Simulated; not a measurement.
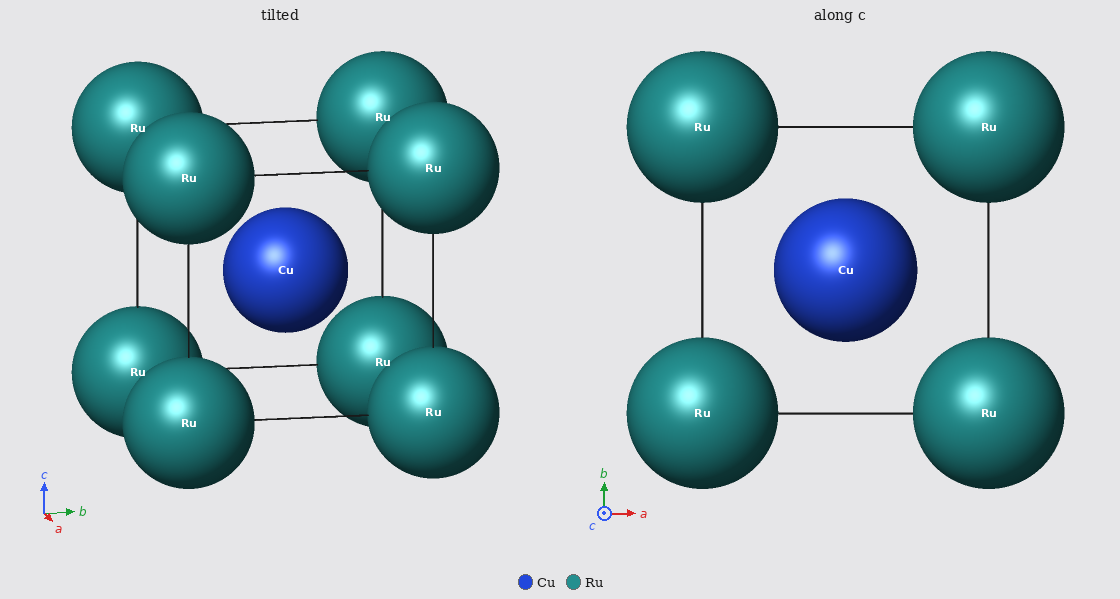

This spheres-only model is shown slightly off an axis and along the c axis. One simulation cell is framed, with atoms on its boundary repeated.

Here is the input:
```yaml
crystal:
  lattice:
    - [2.9759797389, 0.0, 0.0]
    - [0.0, 2.9759797389, 0.0]
    - [0.0, 0.0, 2.9759797389]
  atoms:
    - { symbol: Cu, position: [0.5, 0.5, 0.5] }
    - { symbol: Ru, position: [0.0, 0.0, 0.0] }
basis:
  ecutwfc: 420
kpoints:
  mp_grid: { grid: [14, 14, 14] }
hamiltonian:
  xc: pbesol
scf:
  occupations: { method: gaussian, width: 0.1 }
output:
  forces: true
  stress: true
  eigenvalues: true
```

The calculation used DFT PBEsol, scalar-relativistic, plane waves, PAW, with a 420 eV plane-wave basis, k-points on a 14×14×14 grid, Gaussian smearing of 0.1 eV, no spin polarisation.

### Classify it as metallic or gapped, with the value.

A metal: bands cross the Fermi level.

### What pressure does the calculation give for this cell?

The computed pressure is -13.3 GPa (stretched: it would shrink).

Provenance: a structure as deposited in the Crystallography Open Database, with elements exchanged, so it need not be a known form of the compound. The cell was then strained or its atoms displaced on purpose. It went into a calculation with the program.

At this level of theory the cell isn't at rest (stretched, at -13 GPa), so its distances can differ from those at equilibrium, the more so the softer the solid.

Timing: the PBEsol single point behind this (2 atoms in its input) took 3.5 s of wall time on one thread (processor not recorded). The program was a development build.
